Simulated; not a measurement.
# CoO: crystal structure

CoO in the trigonal space group R3̄m; a = 3.022 Å and c = 7.311 Å. The picture shows the structure after relaxing cell and atoms with PBEsol+U.

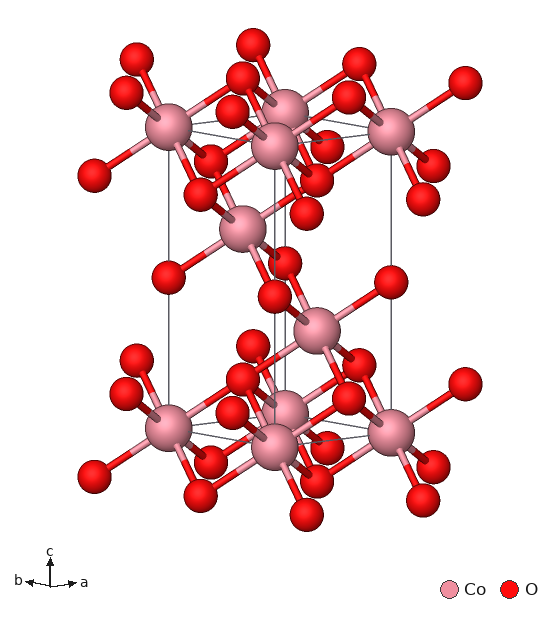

Thin lines mark the conventional cell. Atoms beyond the cell are drawn where they complete the neighbours of those inside.

Each Co has six O neighbours, 2.13 Å away, at the corners of a regular octahedron. The CoO₆ octahedra share edges and corners with one another. Each O is bound to six Co. Taken together, the bonds run through the whole crystal in three dimensions.

The conventional cell holds 3 formula units in 57.8 Å³, which makes a density of 6.46 g/cm³. The relaxed cell's volume is 0.5 % smaller than the measured one.

The run (cell relaxation, PBEsol+U, spin-polarised, CoO, 2 atoms, k-mesh 11×11×11, cutoff 420 eV) took 41 s on 4 threads of Arm Neoverse V2, shared host.
